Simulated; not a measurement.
# How the valence spectrum of AlCu₃ changes with photon energy

AlCu₃ (space group Fm3̄m, No. 225), a = 5.776 Å. An r²SCAN calculation by the program (a plane-wave cutoff of 500 eV and 10 × 10 × 10 k-points); the density of states was taken on 14 × 14 × 14 k-points. Each shell's density of states is weighted with its atomic cross section and broadened (Gaussian of 0.1 eV, Lorentzian of 0.2 eV).

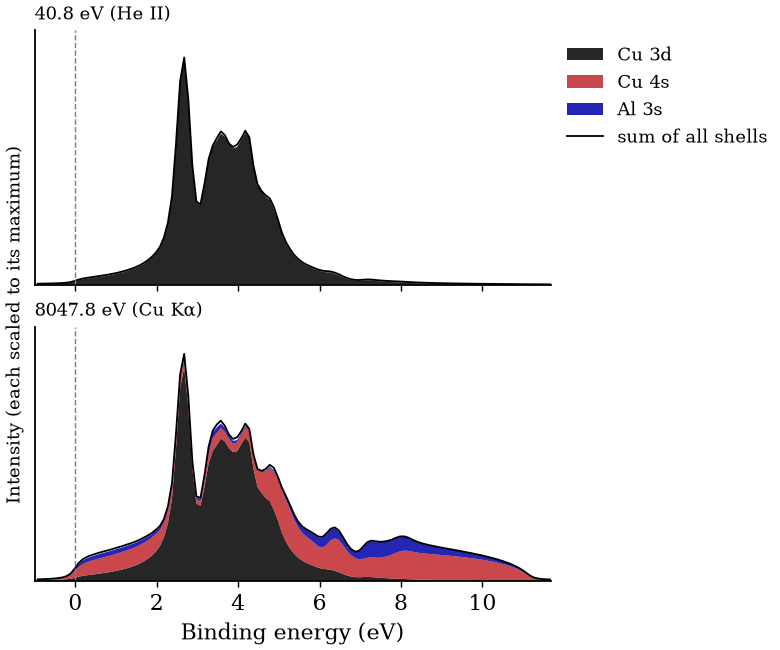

At 40.8 eV the plotted intensity is nearly all Cu 3d (98 %). At 8047.8 eV the plotted intensity is a mix of Cu 3d (58 %) and Cu 4s (32 %). The share of Cu 4s grows the most on going to the higher photon energy. Between 40.8 and 8047.8 eV the cross section per electron falls by a factor of 960000 for Cu 3d and of 4700 for Cu 4s.

The levels are Kohn–Sham ones, so measured peaks can lie elsewhere, and satellites and background are missing. Whether AlCu₃ takes this structure at room conditions isn't tested here.

Run time: 9.8 s on 4 threads of Arm Neoverse V1, shared host (SCF, states at listed k-points, bands and DOS, r2SCAN, AlCu3, 4 atoms, k-mesh 10×10×10, cutoff 500 eV, dense mesh 14×14×14).
